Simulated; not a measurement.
# Single-point calculation, with input and output: Sn₄O₇ (charge +2)

System: Sn₄O₇ (defect cell, 11 atoms in the cell, total charge +2).
Method: DFT PBEsol, scalar-relativistic, plane waves, PAW, PAW set soft_1, no spin polarisation.

The structure derives from a Materials Project entry. Figures and captions count atoms from 1; the log counts them from 0 in places.

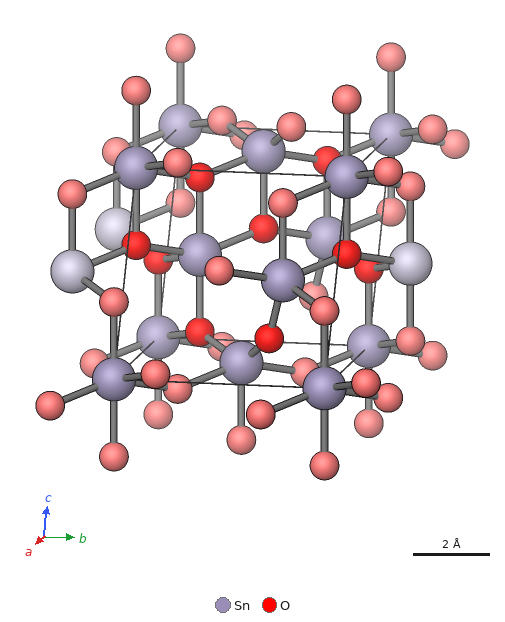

The input geometry (ball-and-stick view of the cell of the calculation, seen slightly off an axis; neighbours outside the cell are drawn fainter). Near neighbours in the crystal (not all of them lie inside the picture): Sn has 5 O at 1.61 to 2.08 Å; O has 3 Sn at 2.06 to 2.08 Å; O has 2 Sn at 1.61 to 1.80 Å.

**Results in brief**

- outcome: converged
- electrons treated: 96
- free energy: −27736.6838 eV
- Fermi energy: 6.608 eV
- gap on the k-point mesh: 0.61 eV
- pressure: 12.90 GPa
- largest force (length of the vector): 18.549 eV/Å
- hardware: 4 threads of Intel Xeon (Sapphire Rapids), 32 GiB of memory available, shared host
- wall time: 19 s (CPU time 74 s)
- peak memory: 0.88 GiB

**Remarks**

Warnings of the run: the PAW datasets were made with another functional.

**Input**
```yaml
crystal:
  lattice:
    - [-4.0109999453, -4.0109999453, 0.0]
    - [-4.0109999453, 4.0109999453, 0.0]
    - [2.0054999726, 2.0054999726, -5.1227446976]
  atoms:
    - { symbol: Sn, position: [1.0, 0.75, 0.5] }
    - { symbol: Sn, position: [0.5, 0.25, 0.5] }
    - { symbol: Sn, position: [0.5, 0.5, 0.0] }
    - { symbol: Sn, position: [0.0, 0.0, 0.0] }
    - { symbol: O, position: [0.2029187784, 0.0, 0.4058375568] }
    - { symbol: O, position: [0.753432278, 0.6672357818, 0.1723929922] }
    - { symbol: O, position: [0.2970812216, 0.25, 0.0941624432] }
    - { symbol: O, position: [0.2970812216, 0.5, 0.5941624432] }
    - { symbol: O, position: [0.7970812216, 0.0, 0.5941624432] }
    - { symbol: O, position: [0.2029187784, 0.75, 0.9058375568] }
    - { symbol: O, position: [0.7029187784, 0.25, 0.9058375568] }
total_charge: 2
basis:
  ecutwfc: 420
kpoints:
  mp_grid: { grid: [6, 4, 6] }
hamiltonian:
  xc: pbesol
  pseudopotentials: { kind: paw, paw: { folder: soft_1 } }
scf:
  occupations: { method: gaussian, width: 0.05 }
output:
  forces: true
  stress: true
  eigenvalues: true
  write_density: true
  write_potential: true
  elf: true
  volumetric_format: npy
```

Command:
```bash
dft run input.yaml --threads 4 --pin off --max-ram 8192MiB --backend cpu --events-out ev --progress --plain --runs-dir out
```

**Output**
```
Warning: [file] the record states the generating functional pbe (its physics header spells it `PBE`), which answers neither for hamiltonian.xc's functional nor for the pbesol family's — results may be inconsistent (PPs are generated against a specific XC)
Warning: [file] the record states the generating functional pbe (its physics header spells it `PBE`), which answers neither for hamiltonian.xc's functional nor for the pbesol family's — results may be inconsistent (PPs are generated against a specific XC)
Engine: dft, x86_64-unknown-linux-gnu
Pseudopotentials: kind: paw
Pseudopotential: Sn, paw, valence charge 14, recommended cutoff 420 eV (normal), [file]
Pseudopotential: O, paw, valence charge 6, recommended cutoff 420 eV (normal), [file]
Functional definition: PBEsol
  exchange = pbesol_x
  correlation = pbesol_c
Crystal: 11 atoms, lattice volume = 164.831 Å³
Basis set: ecut = 420 eV, 3243 PW (Γ), exchange–correlation on 80×80×80 points (8 copies of the dense FFT grid, shifted against one another)
Bands: 59, of which v1, the nominal top of the filled ones, is band 48 counted from 1 (47 counted from 0)
Symmetry: 1 space group operations
Space group: P1 (ITA 1), of the structure as read, at distance tolerance 5.5e-5 Å
k-points: 76 of 144 (time reversal used)
Non-local potential: Sn, projectors of the file, l = 0: 2, l = 1: 2, l = 2: 2, l = 3: 1
Non-local potential: O, projectors of the file, l = 0: 2, l = 1: 2, l = 2: 1
PAW form: soft (Blöchl's): semilocal exchange-correlation on the pseudo side does not see the compensation charge
PAW frozen core: Sn, regenerated for the run's functional, and the local potential with it (the file was generated under x = pbe(κ = 0.804, μ = 0.2195149727645171), c = pbe(β = 0.06672455060314922))
PAW frozen core: O, regenerated for the run's functional, and the local potential with it (the file was generated under x = pbe(κ = 0.804, μ = 0.2195149727645171), c = pbe(β = 0.06672455060314922))
PAW one-centre angular grid: Sn, 590 points (default); XC on 64 Gauss nodes
PAW one-centre angular grid: O, 110 points (default); XC on 64 Gauss nodes
Initial density: superposition of atomic densities (chi_scale 0.1, normalization cell, long waves kept (reshape's long-wave potential 0.06 eV rms))
Initial wavefunctions: pseudopotential atomic-orbital guess
Functional: x = pbesol(κ = 0.804, μ = 0.12345679012345678), c = pbesol(β = 0.046)
SCF iter   1: F=—  HF=-27742.828986 eV  |F-HF|=—  |Δ(HF+E_count)|=         —  Δρ=1.04e-1  dr2=1.65e1  ethr=3.10e-3  ⟨swp⟩=6.0  Hψ=20707  notcnv=0  defer=24
preconditioner: auto → Resta (q_TF=auto, 2.493 Å⁻¹)  ε∞=3.0  [insulator: Δε(μ)=1.197 eV  Ē_g=19.996 eV  σ=0.050 eV  W_gap=1.00  n_scr=42 (ndim 8)  ℏωp=28.3 eV  f_vac=0.061  D(μ)=0.00/eV (n_scr^D=0)  ε∞_Penn≈3.0]
SCF iter   2: F=—  HF=-27737.684267 eV  |F-HF|=—  |Δ(HF+E_count)|=    5.14e0  Δρ=4.25e-2  dr2=2.53e0  ethr=3.10e-3  ⟨swp⟩=3.0  Hψ=9526  notcnv=0  defer=482
SCF iter   3: F=—  HF=-27736.831006 eV  |F-HF|=—  |Δ(HF+E_count)|=   8.53e-1  Δρ=1.53e-2  dr2=5.77e-1  ethr=2.64e-3  ⟨swp⟩=3.2  Hψ=8018  notcnv=0  defer=482
SCF iter   4: F=—  HF=-27736.668214 eV  |F-HF|=—  |Δ(HF+E_count)|=   1.63e-1  Δρ=5.30e-3  dr2=5.24e-2  ethr=6.01e-4  ⟨swp⟩=2.6  Hψ=6575  notcnv=0  defer=480
SCF iter   5: F=—  HF=-27736.681934 eV  |F-HF|=—  |Δ(HF+E_count)|=   1.37e-2  Δρ=4.62e-3  dr2=3.29e-2  ethr=5.46e-5  ⟨swp⟩=2.0  Hψ=6594  notcnv=0  defer=481
SCF iter   6: F=—  HF=-27736.679897 eV  |F-HF|=—  |Δ(HF+E_count)|=   2.04e-3  Δρ=1.24e-3  dr2=2.58e-3  ethr=3.43e-5  ⟨swp⟩=2.0  Hψ=5772  notcnv=0  defer=481
SCF iter   7: F=—  HF=-27736.683807 eV  |F-HF|=—  |Δ(HF+E_count)|=   3.91e-3  Δρ=6.34e-4  dr2=6.15e-4  ethr=2.69e-6  ⟨swp⟩=2.0  Hψ=6354  notcnv=0  defer=481
SCF iter   8: F=—  HF=-27736.683840 eV  |F-HF|=—  |Δ(HF+E_count)|=   3.28e-5  Δρ=1.88e-4  dr2=4.58e-5  ethr=6.41e-7  ⟨swp⟩=2.0  Hψ=5507  notcnv=0  defer=481
SCF iter   9: F=—  HF=-27736.683839 eV  |F-HF|=—  |Δ(HF+E_count)|=   6.63e-7  Δρ=6.29e-5  dr2=6.20e-6  ethr=4.78e-8  ⟨swp⟩=2.0  Hψ=5920  notcnv=0  defer=481
SCF iter  10: F=—  HF=-27736.683849 eV  |F-HF|=—  |Δ(HF+E_count)|=   1.01e-5  Δρ=6.49e-5  dr2=6.15e-6  ethr=6.46e-9  ⟨swp⟩=2.0  Hψ=6137  notcnv=0  defer=481
SCF iter  11: F=—  HF=-27736.683849 eV  |F-HF|=—  |Δ(HF+E_count)|=   1.65e-8  Δρ=9.17e-6  dr2=1.41e-7  ethr=6.40e-9  ⟨swp⟩=2.0  Hψ=5528  notcnv=0  defer=481
SCF iter  12: F=-27736.683850 eV  HF=-27736.683850 eV  |F-HF|=6.55e-11  |Δ(HF+E_count)|=   2.89e-7  Δρ=6.12e-6  dr2=5.74e-8  ethr=1.04e-10  ⟨swp⟩=20.2  Hψ=39283  notcnv=0
SCF 1 converged in 12 iterations: F = -27736.683850 eV  dr2 = 5.74e-8
  greatest PAW one-centre occupation: 0.996 electrons in one spin orbital (limit 2), on the Sn atom at site 3 (counted from 0), in its partial waves of l = 2
```

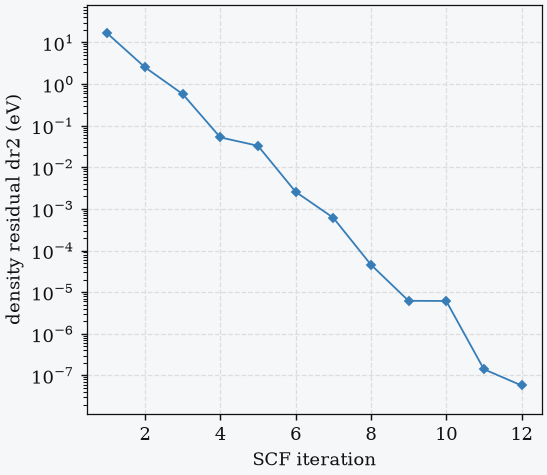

Convergence of the self-consistent field: density residual dr2 against the SCF iteration. The residual falls at every step.

```
SCF converged after 12 iterations
Free energy (F): -27736.683850 eV
Harris-Foulkes:  -27736.683850 eV  (|F-HF|=6.55e-11)
Internal energy: -27736.683850 eV  (E = F + TS)
E sigma→0 (E₀):  -27736.683850 eV
Fermi energy:    6.608263 eV
--- Per-component energies (eV) ---
  E_band       = -523.778319
  E_kinetic    = 1838.358455
  E_local      = -7873.456529  (includes V_loc(G=0)·N_el)
  E_nonlocal   = 957.400930
  E_hartree    = 3549.970721
  E_xc         = -970.901648
  E_vxc        = -928.116610  (∫ρ·V_xc dr)
  E_paw        = -18297.523671  (= ΣΔE_a)
  E_vpaw       = -1617.913044  (= ΣTr[D̂ρ^β])
  E_aug_tail   = 0.006809  (compensation charges beyond the density's cutoff)
  E_ewald      = -6941.925290
  E_core_change = 1.386374  (= ΣΔE_core)
  E_smearing   = -0.000000  (= −TS)
  E_closure    = -0.000000  (closes the sum)
  E_deformation_potential = 29.849473  (in the stress; not in F)
  Σ components = -27736.683850   (vs F -27736.683850, Δ=0.00e0)
--- Forces (eV/Å), atoms counted from 1 ---
  atom   1  Sn    -3.66607824    -0.05589252    -5.37909399
  atom   2  Sn     2.68997218     0.07920541    -0.41284707
  atom   3  Sn    14.91889366    -0.04678289    11.02256837
  atom   4  Sn    -1.06149667     0.03771621    -0.06631985
  atom   5  O      1.32778833    -0.00035664     1.15275876
  atom   6  O    -12.62428106     0.02555917    -5.83308400
  atom   7  O     -2.07949989    -0.01471821    -1.27450148
  atom   8  O     -0.24874499    -0.26841980     0.07237695
  atom   9  O      0.02987730     0.21895860     0.08109005
  atom  10  O      0.60484346     0.76138963     0.36275326
  atom  11  O      0.10864165    -0.73664483     0.27427755
  max |Σ_I F_I| component: 8.43e-5 eV/Å
--- Stress (GPa, compression-positive) ---
       22.243152      -0.085851      13.172955
       -0.085851      -0.008290      -0.065068
       13.172955      -0.065068      16.457648
  P = ⅓ Tr σ = 12.8975 GPa (128.975 kbar)
--- Band table (eV; the first three rows and the last of 76) ---
  k-point 0: bands = ["-16.0097", "-13.9846", "-13.9014", "-13.8186", "-13.5968", "-13.4801", "-13.3645", "-13.3041", "-13.2773", "-13.2184", "-13.1881", "-13.1466", "-13.1235", "-13.1132", "-13.1034", "-13.0633", "-13.0402", "-12.9981", "-12.9725", "-12.8899", "-11.5978", "-10.0491", "-9.9552", "-9.7087", "-9.3354", "-9.1555", "-8.4646", "-1.5346", "-0.4296", "0.4191", "1.7177", "2.2861", "2.6214", "2.7411", "2.8200", "3.1062", "3.5318", "3.9923", "4.1471", "4.7074", "5.0454", "5.1751", "5.4989", "5.6439", "5.6936", "6.0437", "6.1152", "6.2603", "6.9126", "10.1037", "11.6954", "12.2758", "12.5535", "13.9487", "14.3384", "14.6133", "15.2698", "16.1530", "16.3276"]
  k-point 1: bands = ["-16.0139", "-14.0038", "-13.9141", "-13.8081", "-13.5926", "-13.4725", "-13.3433", "-13.3065", "-13.2700", "-13.2121", "-13.1851", "-13.1507", "-13.1332", "-13.1062", "-13.0954", "-13.0518", "-13.0428", "-13.0079", "-12.9532", "-12.8909", "-11.5529", "-10.0525", "-9.9792", "-9.7791", "-9.6450", "-9.0268", "-8.2765", "-1.5359", "-0.4301", "0.5663", "1.5705", "2.2377", "2.5921", "2.7981", "2.9870", "3.1013", "3.6702", "3.8871", "4.2145", "4.6513", "4.8072", "5.0999", "5.4173", "5.5356", "5.6545", "6.0640", "6.1135", "6.2899", "7.4451", "10.0454", "11.6319", "12.2896", "12.5368", "13.8240", "14.2987", "14.4763", "15.1491", "15.6873", "16.3173"]
  k-point 2: bands = ["-16.0220", "-14.0319", "-13.9509", "-13.7927", "-13.5434", "-13.4554", "-13.3431", "-13.3125", "-13.2460", "-13.2111", "-13.1730", "-13.1632", "-13.1330", "-13.0991", "-13.0806", "-13.0537", "-13.0445", "-13.0111", "-12.9238", "-12.8919", "-11.3661", "-10.4008", "-10.0508", "-9.9224", "-9.6926", "-8.9270", "-8.0347", "-1.5401", "-0.4308", "0.9374", "1.3594", "2.1502", "2.4719", "2.9055", "3.0836", "3.4243", "3.5720", "3.9008", "4.0500", "4.3662", "4.8062", "4.9880", "5.3383", "5.5248", "5.6102", "6.0429", "6.1254", "6.2911", "8.2908", "9.8661", "11.4993", "12.2518", "12.5358", "13.7281", "13.9357", "14.1237", "15.0763", "15.5175", "16.4001"]
  k-point 75: bands = ["-16.0099", "-13.9986", "-13.9061", "-13.7890", "-13.6453", "-13.5624", "-13.3587", "-13.2867", "-13.2743", "-13.2107", "-13.1911", "-13.1520", "-13.1275", "-13.0951", "-13.0848", "-13.0597", "-13.0464", "-13.0009", "-12.9643", "-12.8821", "-10.8449", "-10.4572", "-10.1394", "-9.8874", "-9.6100", "-9.1178", "-8.3257", "-1.1103", "-0.3238", "0.7258", "1.3363", "1.7295", "2.5209", "2.7171", "3.0819", "3.2298", "3.7131", "3.8349", "4.1147", "4.9032", "4.9453", "5.2165", "5.3894", "5.6356", "5.7208", "5.7668", "5.8144", "6.0371", "8.8610", "10.0665", "10.6016", "12.2321", "13.0758", "13.3853", "14.0418", "14.5698", "15.3299", "15.7870", "16.1739"]
```

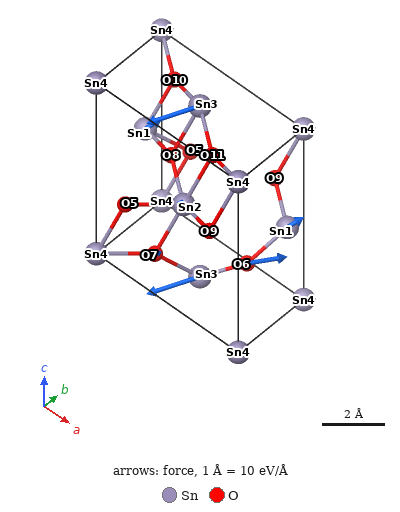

Forces on the atoms as blue arrows (ball-and-stick view of the cell of the calculation, seen slightly off an axis; atoms are numbered from 1 in the order of the input); the smallest are left out. The largest act on Sn3 (18.55 eV/Å); O6 (13.91 eV/Å); Sn1 (6.51 eV/Å). The geometry is not a stationary point of this energy.

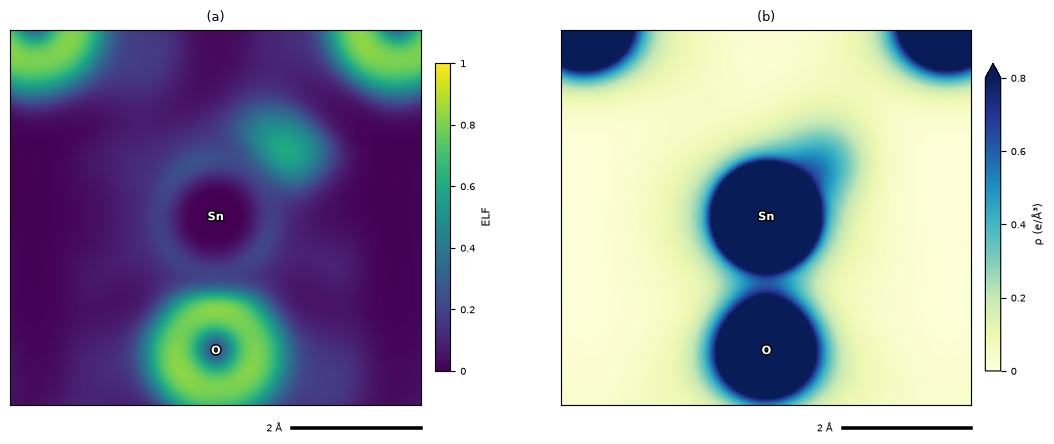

(a) ELF; (b) valence pseudo-density on the (010) plane of the calculation cell. Away from the nuclei the density in this plane falls to 0.009 e/Å³ at its lowest. The fields are those of the smooth PAW valence density.

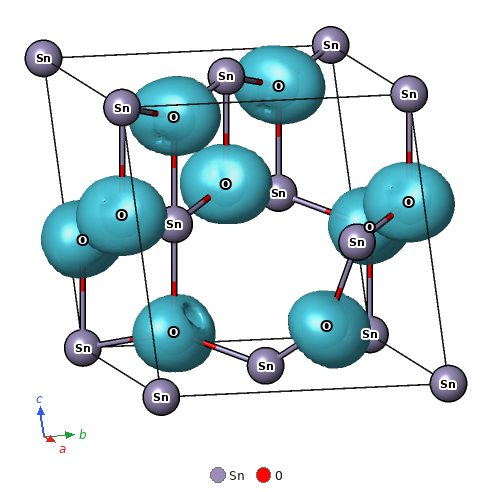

Isosurface of the ELF at 0.75 (cyan), seen slightly off an axis. Core shells and regions of very low density are left out. Sticks mark near contacts. The outline is the calculation cell. Along the contacts the grid gives the following. Sn–O (1.61 Å): the ELF is about 0.35 at the midpoint. Sn–O (1.80 Å): the ELF is about 0.30 at the midpoint.
